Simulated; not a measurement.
# ε₂ of CdTe: PBEsol, LDA and PBE compared

CdTe, cubic, space group F4̄3m (No. 216), a = 6.480 Å. The same cell was run with PBEsol, LDA and PBE on 10 × 10 × 10 k-points with the bands interpolated in between, for independent particles. The plot shows ε₂.

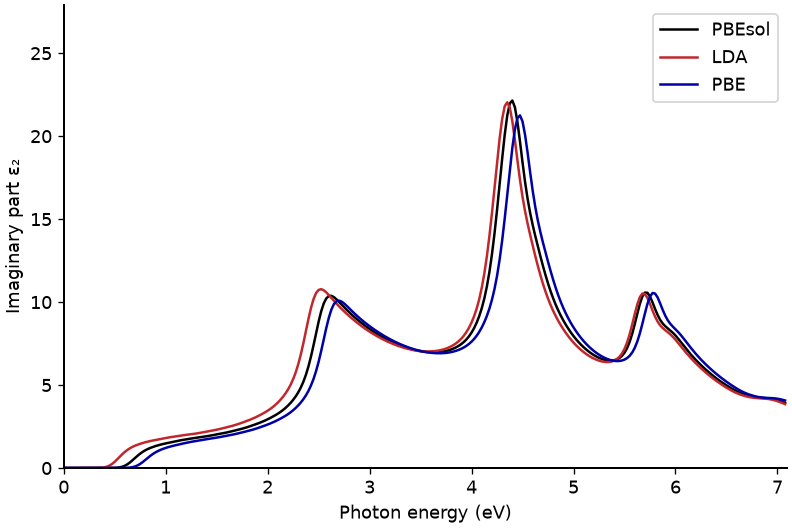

| functional | smallest vertical gap (eV) | ε∞ | one peak of ε₂ (eV) |
| --- | --- | --- | --- |
| PBEsol | 0.66 | 9.60 | 4.4 |
| LDA | 0.51 | 10.21 | 4.3 |
| PBE | 0.77 | 9.14 | 4.5 |

PBE opens the widest vertical gap, 0.77 eV, 0.26 eV more than LDA, and has the lowest ε∞. Moved up by 0.15 eV, the curve of LDA stays within 9 % of the tallest peak from that of PBE. The attraction between electron and hole is left out; it would move strength to lower energies. Local fields are left out. These functionals as a rule give too small a gap, while the missing spin–orbit coupling, sizeable for Te, as a rule widens it.

Values given without a source come from calculations.

Run times and hardware (SCF, optical response and bands, CdTe, 2 atoms, k-mesh 6×6×6, cutoff 420 eV, dense mesh 10×10×10), all on 4 threads of AMD EPYC (Zen 3), shared host:

| level | wall time |
| --- | --- |
| PBEsol | 60 s |
| LDA | 63 s |
| PBE | 39 s |
